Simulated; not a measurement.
# Run report: Ti$_{48}$ClO$_{15}$, geometry relaxation (part 1 of 4)

System: Ti$_{48}$ClO$_{15}$ (defect cell, 64 atoms in the cell).
Method: DFT PBE, scalar-relativistic, plane waves, PAW, spin-polarised.

The structure derives from a Materials Project entry.

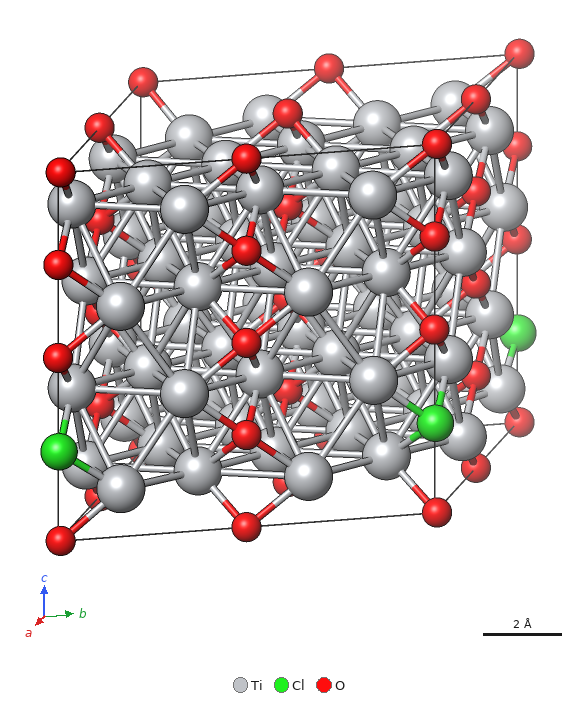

Figure 1. The structure as given in the input (ball-and-stick view of the cell of the calculation, seen slightly off an axis). An atom can appear more than once, as a periodic image. Near neighbours in the periodic cell (some may lie outside the picture): Ti has 2 O at 2.04 to 2.14 Å and 12 Ti at 2.90 to 3.07 Å; Ti has 1 Cl at 1.99 to 2.15 Å, 1 O at 2.04 to 2.15 Å and 12 Ti at 2.85 to 3.07 Å; Cl has 6 Ti at 1.99 to 2.15 Å; O has 6 Ti at 2.04 to 2.15 Å.

Input
```yaml
crystal:
  lattice:
    - [10.253691, 0.0, 0.0]
    - [-5.126846, 8.879957, 0.0]
    - [0.0, 0.0, 9.822376]
  atoms:
    - { symbol: Ti, position: [0.0, 0.335146, 0.375] }
    - { symbol: Ti, position: [0.0, 0.335146, 0.875] }
    - { symbol: Ti, position: [0.0027176516, 0.8384569956, 0.372714011], spin: 0.5 }
    - { symbol: Ti, position: [0.0, 0.835146, 0.875] }
    - { symbol: Ti, position: [0.5, 0.335146, 0.375] }
    - { symbol: Ti, position: [0.5, 0.335146, 0.875] }
    - { symbol: Ti, position: [0.5, 0.835146, 0.375] }
    - { symbol: Ti, position: [0.5, 0.835146, 0.875] }
    - { symbol: Ti, position: [-0.0024047569, 0.1656224437, 0.1295963393], spin: 0.5 }
    - { symbol: Ti, position: [0.0, 0.164854, 0.625] }
    - { symbol: Ti, position: [0.0, 0.664854, 0.125] }
    - { symbol: Ti, position: [0.0, 0.664854, 0.625] }
    - { symbol: Ti, position: [0.5, 0.164854, 0.125] }
    - { symbol: Ti, position: [0.5, 0.164854, 0.625] }
    - { symbol: Ti, position: [0.5, 0.664854, 0.125] }
    - { symbol: Ti, position: [0.5, 0.664854, 0.625] }
    - { symbol: Ti, position: [0.335146, 0.0, 0.375] }
    - { symbol: Ti, position: [0.335146, 0.0, 0.875] }
    - { symbol: Ti, position: [0.335146, 0.5, 0.375] }
    - { symbol: Ti, position: [0.335146, 0.5, 0.875] }
    - { symbol: Ti, position: [0.8364906919, 0.0008844935, 0.3760682181], spin: 0.5 }
    - { symbol: Ti, position: [0.835146, 0.0, 0.875] }
    - { symbol: Ti, position: [0.835146, 0.5, 0.375] }
    - { symbol: Ti, position: [0.835146, 0.5, 0.875] }
    - { symbol: Ti, position: [0.335146, 0.335146, 0.125] }
    - { symbol: Ti, position: [0.335146, 0.335146, 0.625] }
    - { symbol: Ti, position: [0.335146, 0.835146, 0.125] }
    - { symbol: Ti, position: [0.335146, 0.835146, 0.625] }
    - { symbol: Ti, position: [0.835146, 0.335146, 0.125] }
    - { symbol: Ti, position: [0.835146, 0.335146, 0.625] }
    - { symbol: Ti, position: [0.8349425368, 0.8356345073, 0.1273437136], spin: 0.5 }
    - { symbol: Ti, position: [0.835146, 0.835146, 0.625] }
    - { symbol: Ti, position: [0.1624962946, 0.1599810749, 0.373187723], spin: 0.5 }
    - { symbol: Ti, position: [0.164854, 0.164854, 0.875] }
    - { symbol: Ti, position: [0.164854, 0.664854, 0.375] }
    - { symbol: Ti, position: [0.164854, 0.664854, 0.875] }
    - { symbol: Ti, position: [0.664854, 0.164854, 0.375] }
    - { symbol: Ti, position: [0.664854, 0.164854, 0.875] }
    - { symbol: Ti, position: [0.664854, 0.664854, 0.375] }
    - { symbol: Ti, position: [0.664854, 0.664854, 0.875] }
    - { symbol: Ti, position: [0.159433925, -0.0083543362, 0.1316289326], spin: 0.5 }
    - { symbol: Ti, position: [0.164854, 0.0, 0.625] }
    - { symbol: Ti, position: [0.164854, 0.5, 0.125] }
    - { symbol: Ti, position: [0.164854, 0.5, 0.625] }
    - { symbol: Ti, position: [0.664854, 0.0, 0.125] }
    - { symbol: Ti, position: [0.664854, 0.0, 0.625] }
    - { symbol: Ti, position: [0.664854, 0.5, 0.125] }
    - { symbol: Ti, position: [0.664854, 0.5, 0.625] }
    - { symbol: Cl, position: [0.0042518959, 0.0028648135, 0.2440950175], spin: 0.5 }
    - { symbol: O, position: [0.0, 0.0, 0.75] }
    - { symbol: O, position: [0.0, 0.5, 0.25] }
    - { symbol: O, position: [0.0, 0.5, 0.75] }
    - { symbol: O, position: [0.5, 0.0, 0.25] }
    - { symbol: O, position: [0.5, 0.0, 0.75] }
    - { symbol: O, position: [0.5, 0.5, 0.25] }
    - { symbol: O, position: [0.5, 0.5, 0.75] }
    - { symbol: O, position: [0.0080967941, 0.0079985513, 0.0025568071] }
    - { symbol: O, position: [-0.0034128099, -0.0016462001, 0.4968967475] }
    - { symbol: O, position: [0.0, 0.5, 0.0] }
    - { symbol: O, position: [0.0, 0.5, 0.5] }
    - { symbol: O, position: [0.5, 0.0, 0.0] }
    - { symbol: O, position: [0.5, 0.0, 0.5] }
    - { symbol: O, position: [0.5, 0.5, 0.0] }
    - { symbol: O, position: [0.5, 0.5, 0.5] }
magnetization:
  spin_polarized: true
basis:
  ecutwfc: 420
  fft_grid_basis: typed
kpoints:
  mp_grid: { grid: [3, 3, 1] }
hamiltonian:
  xc: pbe
  pseudopotentials: { kind: paw }
scf:
  occupations: { method: gaussian, width: 0.05 }
output:
  forces: true
  stress: false
  eigenvalues: false
  bader: false
  write_density: false
  volumetric_format: npy
  populations: true
relax:
  adjacent_minimum: "off"
  max_steps: 30
  f_tol: 0.05
```

Run on 8 threads of Arm Neoverse V2, 24 GiB of memory available, shared host.

Command:
```bash
dft run input.yaml --threads 8 --pin off --max-ram 16384MiB --backend cpu --events-out ev --progress --plain --runs-dir out
```

The program's output
```
settings of this run that can trade accuracy for cost: output.eigenvalues: false. Do not mix this run's numbers with those of runs without the same settings; the input reference describes each key
Engine: dft, aarch64-unknown-linux-gnu
Pseudopotentials: kind: paw
Pseudopotential: Ti, paw, valence charge 12, recommended cutoff 420 eV (normal), Ti.paw
Pseudopotential: Cl, paw, valence charge 7, recommended cutoff 420 eV (normal), Cl.paw
Pseudopotential: O, paw, valence charge 6, recommended cutoff 420 eV (normal), O.paw
Functional definition: PBE
  parameter kappa = 0.804
  parameter beta = 0.06672455060314922
  exchange = pbe_x(kappa = kappa, mu = beta*pi^2/3)
  correlation = pbe_c(beta = beta)
Crystal: 64 atoms, lattice volume = 894.350 Å³
Basis set: ecut = 420 eV, 17385 PW (Γ), exchange–correlation on 144×144×144 points (8 copies of the dense FFT grid, shifted against one another)
Bands: 406, of which v1, the nominal top of the filled ones, is band 337 counted from 1 (336 counted from 0)
Symmetry: 1 space group operations
Space group: P1 (ITA 1), of the structure as read, at distance tolerance 9.6e-5 Å
Magnetic group: BNS 1.1 (UNI 1), of the structure as read, at distance tolerance 9.6e-5 Å
k-points: 5 of 9 (time reversal used)
Non-local potential: Ti, projectors of the file, l = 0: 3, l = 1: 2, l = 2: 3, l = 3: 1
Non-local potential: Cl, projectors of the file, l = 0: 2, l = 1: 2, l = 2: 2
Non-local potential: O, projectors of the file, l = 0: 2, l = 1: 2, l = 2: 1
PAW form: soft (Blöchl's): semilocal exchange-correlation on the pseudo side does not see the compensation charge
PAW one-centre angular grid: Ti, 590 points (default); XC on 64 Gauss nodes
PAW one-centre angular grid: Cl, 110 points (default); XC on 64 Gauss nodes
PAW one-centre angular grid: O, 110 points (default); XC on 64 Gauss nodes
Initial density: superposition of atomic densities (chi_scale 0.1, normalization cell, long waves kept (reshape's long-wave potential 0.04 eV rms))
Starting moments: Σ|m| = 3.5 μB on 7 of 64 sites
Initial wavefunctions: pseudopotential atomic-orbital guess
Functional: x = pbe(κ = 0.804, μ = 0.2195149727645171), c = pbe(β = 0.06672455060314922)
SCF iter   1: F=—  HF=-129665.386075 eV  |F-HF|=—  |Δ(HF+E_count)|=         —  Δρ=7.39e-2 (↑7.39e-2 ↓7.28e-2)  dr2=3.25e2  dr2_m=2.87e-1  M=2.250 μB ∫|m|=2.442 μB  β_m=0.30  ethr=3.10e-3  ⟨swp⟩=6.9  Hψ=17115  notcnv=0
Mixer restart at iter 1: flushing history
preconditioner: auto → Kerker (q_TF=auto, 2.602 Å⁻¹)  [metal: Δε(μ)=0.003 eV  Ē_g=5.316 eV  σ=0.050 eV  W_gap=0.03  n_scr=254 (ndim 8)  ℏωp=21.1 eV  f_vac=0.000  D(μ)=81.88/eV (n_scr^D=1020)]
spin=Collinear: Kerker preconditioning applied to the charge; magnetization (m = ρ↑ − ρ↓) channel mixes plain (no charge-response kernel on spin).
SCF iter   2: F=—  HF=-129625.164609 eV  |F-HF|=—  |Δ(HF+E_count)|=    4.02e1  Δρ=2.52e-2 (↑2.52e-2 ↓2.42e-2)  dr2=6.60e1  dr2_m=1.61e-1  M=1.525 μB ∫|m|=2.002 μB  β_m=0.36  ethr=3.10e-3  ⟨swp⟩=3.1  Hψ=7880  notcnv=0  defer=408
SCF iter   3: F=—  HF=-129617.260407 eV  |F-HF|=—  |Δ(HF+E_count)|=    7.90e0  Δρ=1.45e-2 (↑1.45e-2 ↓1.45e-2)  dr2=2.48e1  dr2_m=6.33e-2  M=1.390 μB ∫|m|=1.814 μB  β_m=0.58  ethr=3.10e-3  ⟨swp⟩=2.5  Hψ=6268  notcnv=0  defer=406
SCF iter   4: F=—  HF=-129612.235412 eV  |F-HF|=—  |Δ(HF+E_count)|=    5.02e0  Δρ=8.86e-3 (↑8.86e-3 ↓8.85e-3)  dr2=7.69e0  dr2_m=3.94e-3  M=1.193 μB ∫|m|=1.446 μB  β_m=0.59  ethr=3.10e-3  ⟨swp⟩=3.3  Hψ=6368  notcnv=0  defer=418
SCF iter   5: F=—  HF=-129611.603228 eV  |F-HF|=—  |Δ(HF+E_count)|=   6.32e-1  Δρ=7.12e-3 (↑7.12e-3 ↓6.90e-3)  dr2=4.52e0  dr2_m=1.91e-3  M=1.074 μB ∫|m|=1.281 μB  β_m=0.54  ethr=1.14e-3  ⟨swp⟩=3.6  Hψ=8090  notcnv=0  defer=409
SCF iter   6: F=—  HF=-129611.347683 eV  |F-HF|=—  |Δ(HF+E_count)|=   2.56e-1  Δρ=3.57e-3 (↑3.57e-3 ↓3.29e-3)  dr2=9.25e-1  dr2_m=1.36e-3  M=0.974 μB ∫|m|=1.138 μB  β_m=0.59  ethr=6.71e-4  ⟨swp⟩=2.0  Hψ=4485  notcnv=0  defer=409
SCF iter   7: F=—  HF=-129611.366814 eV  |F-HF|=—  |Δ(HF+E_count)|=         —  Δρ=2.20e-3 (↑2.20e-3 ↓1.91e-3)  dr2=2.93e-1  dr2_m=4.72e-3  M=0.643 μB ∫|m|=0.767 μB  β_m=0.59  ethr=1.37e-4  ⟨swp⟩=2.0  Hψ=5191  notcnv=0  defer=409
SCF iter   8: F=—  HF=-129611.373963 eV  |F-HF|=—  |Δ(HF+E_count)|=   7.15e-3  Δρ=1.83e-3 (↑1.83e-3 ↓1.75e-3)  dr2=2.16e-1  dr2_m=2.27e-3  M=0.517 μB ∫|m|=0.603 μB  β_m=0.48  ethr=4.35e-5  ⟨swp⟩=2.0  Hψ=5180  notcnv=0  defer=409
SCF iter   9: F=—  HF=-129611.360361 eV  |F-HF|=—  |Δ(HF+E_count)|=   1.36e-2  Δρ=7.81e-4 (↑7.81e-4 ↓6.61e-4)  dr2=2.75e-2  dr2_m=1.59e-3  M=0.467 μB ∫|m|=0.541 μB  β_m=0.66  ethr=3.20e-5  ⟨swp⟩=2.0  Hψ=4737  notcnv=0  defer=409
SCF iter  10: F=—  HF=-129611.360852 eV  |F-HF|=—  |Δ(HF+E_count)|=   4.91e-4  Δρ=7.85e-4 (↑7.85e-4 ↓7.71e-4)  dr2=4.27e-2  dr2_m=7.51e-4  M=0.366 μB ∫|m|=0.417 μB  β_m=0.66  ethr=4.09e-6  ⟨swp⟩=2.0  Hψ=5203  notcnv=0  defer=409
SCF iter  11: F=—  HF=-129611.358634 eV  |F-HF|=—  |Δ(HF+E_count)|=   2.22e-3  Δρ=2.86e-4 (↑2.61e-4 ↓2.86e-4)  dr2=3.09e-3  dr2_m=3.05e-4  M=0.274 μB ∫|m|=0.306 μB  β_m=0.76  ethr=4.09e-6  ⟨swp⟩=2.0  Hψ=4674  notcnv=0  defer=409
SCF iter  12: F=—  HF=-129611.358915 eV  |F-HF|=—  |Δ(HF+E_count)|=   2.81e-4  Δρ=2.64e-4 (↑2.64e-4 ↓2.60e-4)  dr2=5.13e-3  dr2_m=1.12e-4  M=0.192 μB ∫|m|=0.210 μB  β_m=0.76  ethr=4.59e-7  ⟨swp⟩=2.5  Hψ=5816  notcnv=0  defer=400
SCF iter  13: F=—  HF=-129611.358713 eV  |F-HF|=—  |Δ(HF+E_count)|=   2.02e-4  Δρ=1.03e-4 (↑1.03e-4 ↓1.01e-4)  dr2=2.48e-4  dr2_m=5.51e-5  M=0.145 μB ∫|m|=0.158 μB  β_m=0.80  ethr=4.59e-7  ⟨swp⟩=2.3  Hψ=5016  notcnv=0  defer=398
SCF iter  14: F=—  HF=-129611.358797 eV  |F-HF|=—  |Δ(HF+E_count)|=   8.36e-5  Δρ=1.14e-4 (↑1.14e-4 ↓9.55e-5)  dr2=6.48e-4  dr2_m=2.04e-5  M=0.094 μB ∫|m|=0.101 μB  β_m=0.80  ethr=3.69e-8  ⟨swp⟩=2.1  Hψ=5558  notcnv=0  defer=398
SCF iter  15: F=—  HF=-129611.358801 eV  |F-HF|=—  |Δ(HF+E_count)|=   4.22e-6  Δρ=6.31e-5 (↑6.30e-5 ↓6.31e-5)  dr2=2.76e-4  dr2_m=6.61e-6  M=0.059 μB ∫|m|=0.063 μB  β_m=0.70  ethr=3.69e-8  ⟨swp⟩=2.0  Hψ=5361  notcnv=0  defer=398
SCF iter  16: F=—  HF=-129611.358788 eV  |F-HF|=—  |Δ(HF+E_count)|=   1.29e-5  Δρ=2.71e-5 (↑2.57e-5 ↓2.71e-5)  dr2=3.78e-5  dr2_m=3.17e-6  M=0.043 μB ∫|m|=0.046 μB  β_m=0.79  ethr=3.69e-8  ⟨swp⟩=2.0  Hψ=5520  notcnv=0  defer=398
SCF iter  17: F=—  HF=-129611.358796 eV  |F-HF|=—  |Δ(HF+E_count)|=   8.09e-6  Δρ=3.73e-5 (↑3.65e-5 ↓3.73e-5)  dr2=1.15e-4  dr2_m=1.16e-6  M=0.031 μB ∫|m|=0.032 μB  β_m=0.62  ethr=5.61e-9  ⟨swp⟩=2.0  Hψ=5392  notcnv=0  defer=398  recentre
SCF iter  18: F=—  HF=-129611.358793 eV  |F-HF|=—  |Δ(HF+E_count)|=   3.23e-6  Δρ=1.83e-5 (↑1.83e-5 ↓1.57e-5)  dr2=2.09e-5  dr2_m=5.73e-7  M=0.018 μB ∫|m|=0.019 μB  β_m=0.68  ethr=5.61e-9  ⟨swp⟩=2.0  Hψ=9053  notcnv=0
SCF iter  19: F=-129611.358784 eV  HF=-129611.358793 eV  |F-HF|=9.25e-6  |Δ(HF+E_count)|=   1.06e-7  Δρ=1.05e-5 (↑1.05e-5 ↓8.69e-6)  dr2=9.76e-6  dr2_m=1.70e-7  M=0.008 μB ∫|m|=0.009 μB  ethr=3.10e-9  ⟨swp⟩=2.2  Hψ=7484  notcnv=0
WARN: the starting moments were not kept: the SCF closed with an absolute magnetisation of 9.1e-3 μB, where they sum to 3.5 μB in size (7 sites). That is at most 0.1 of that sum. Measured as dr2_m measures the in/out step, that magnetisation stands 7.8e-7 eV from none, at or under the dr2_threshold of 6.3e-5 eV: it is no larger than a step whose dr2_m would equal this threshold. The system may hold no moment; this SCF shows only that its start led to no more than that. To try another start: raise the starting moments (crystal.atoms[].spin, magnetization.per_species, magnetization.initial_magnetization, or on a non-collinear deck that types none of these the spinor_matrix: blocks that start its atoms; where the total moment is fixed, keep their sum and leave initial_magnetization as it is; typed ones take the place of any that the run laid by itself, positive ones on a crystal's lanthanoids without a Hubbard term where scf.initial_density.shell_occupations: [] is typed) or, if the notice of its spin-set hold's release reads "site moments contracting" or "site moments show no strong build", lengthen the hold (scf.mixing.spin_hold: { on: { confirm: 4 } }). Each may lead to a state that holds a moment. A second SCF, from the converged charge density, with the starting moments and any scf.initial_density.shell_occupations laid on it anew, would have followed, and was not run: the deck does not ask for one (magnetization.retry_lost_moments is false, the default). To let it run, set magnetization.retry_lost_moments: true and run the deck again, where that key's refused combinations let it; where memory then withholds it, that run's warning says so.
SCF 1 converged in 19 iterations: F = -129611.358784 eV  dr2 = 9.76e-6
  greatest PAW one-centre occupation: 0.999 electrons in one spin orbital (limit 2), on the Ti atom at site 33 (counted from 0), in its partial waves of l = 0
relax step   1: F+E_penalty+E_count = -129611.35878384 eV  Δ(F+E_penalty+E_count) = +0.000e0 eV  max|allowed force component| = 5.198e0 eV/Å  Δτ_max = 0.0000 Å  (19 SCF iters, dr2 threshold 6.25e-5 eV, accepted)
Initial density: handed on by an earlier stage of this run
Starting moments: Σ|m| = 3.5 μB on 7 of 64 sites; this step starts from the density that it was given
Initial wavefunctions: those handed on with the density
iter 1 solved again at ethr=1.12e-3 eV; its pass at ethr=3.10e-3 eV (dr2=7.56e0 eV) is discarded
```

The run behind this (64 atoms in its input) took 14 min of wall time on 8 threads of Arm Neoverse V2. The machine was shared with other jobs. The program was a development build.
